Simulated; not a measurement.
# The crystal structure of KCoF₃

KCoF₃, cubic, space group Pm3̄m (No. 221), a = 3.946 Å. The picture shows the structure after relaxing cell and atoms with LDA.

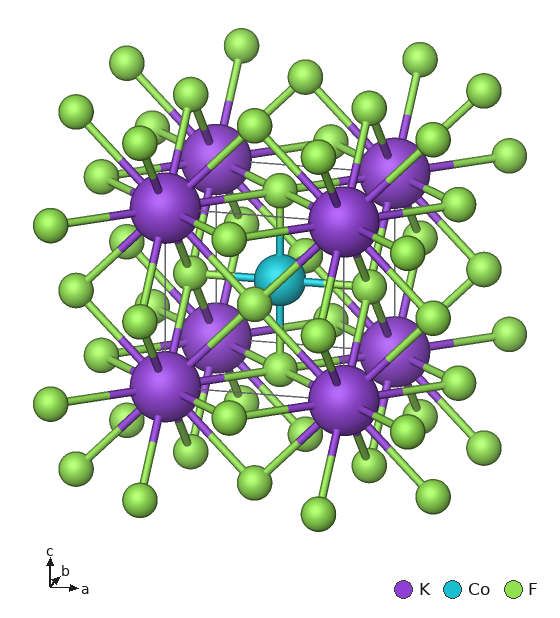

Atoms beyond the cell are drawn where they complete the neighbours of those inside.

## Exercises

1. By how many F atoms is K surrounded, and in which shape?
2. By how many F atoms is Co surrounded, and in which shape?

## Answers

1. Twelve F, at the corners of a regular cuboctahedron, 2.79 Å away.
2. Six F, at the corners of a regular octahedron, 1.97 Å away.

Measured cost: 28 s on 4 threads of Arm Neoverse V2, shared host (cell relaxation, LDA, spin-polarised, KCoF3, 5 atoms, k-mesh 6×6×6, cutoff 1306.1 eV).
